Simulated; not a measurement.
# Relaxation around Se on the C site in MgAl₂C₂

Se on the C site in MgAl₂C₂, a crystal with space group P3̄m1: neutral, in a supercell of 90 atoms. The atoms were relaxed with PBEsol.

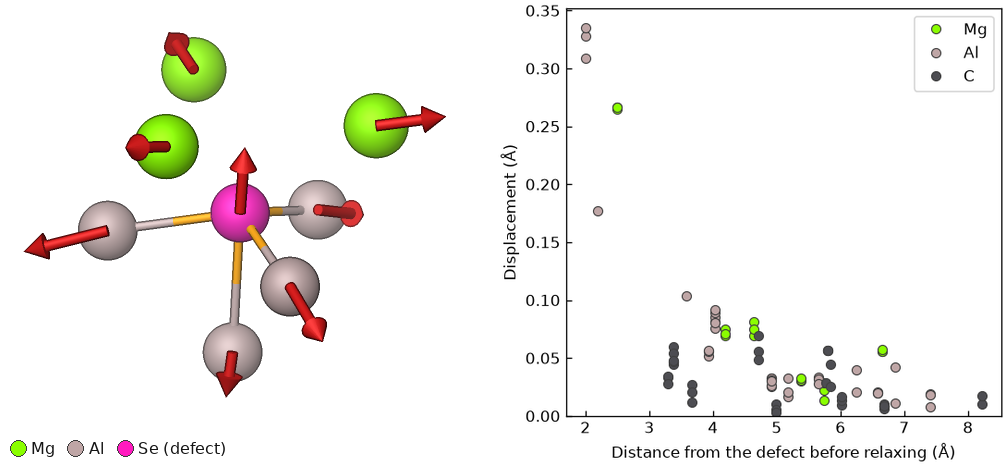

Left: the surroundings of the defect before relaxing, with arrows 4 times as long as the displacements. Right: how far each other atom moves.

The nearest neighbours of the Se atom are four Al. Their distance from it grows from 2.05 to 2.46 Å on average. Three Mg from farther out come as near as that, 2.58–2.60 Å away. Se itself leaves the site's centre by 0.27 Å. The largest displacement of another atom is 0.34 Å; beyond 5.1 Å, half the shortest distance between a defect and its periodic image, no atom moves by more than 0.06 Å.

Cost of the run (relaxation of atoms, PBEsol, Mg18Al36C35Se, 90 atoms, k-mesh 1×1×1, cutoff 420 eV): 1.7 min of wall time on 4 threads of Arm Neoverse V2, shared host.
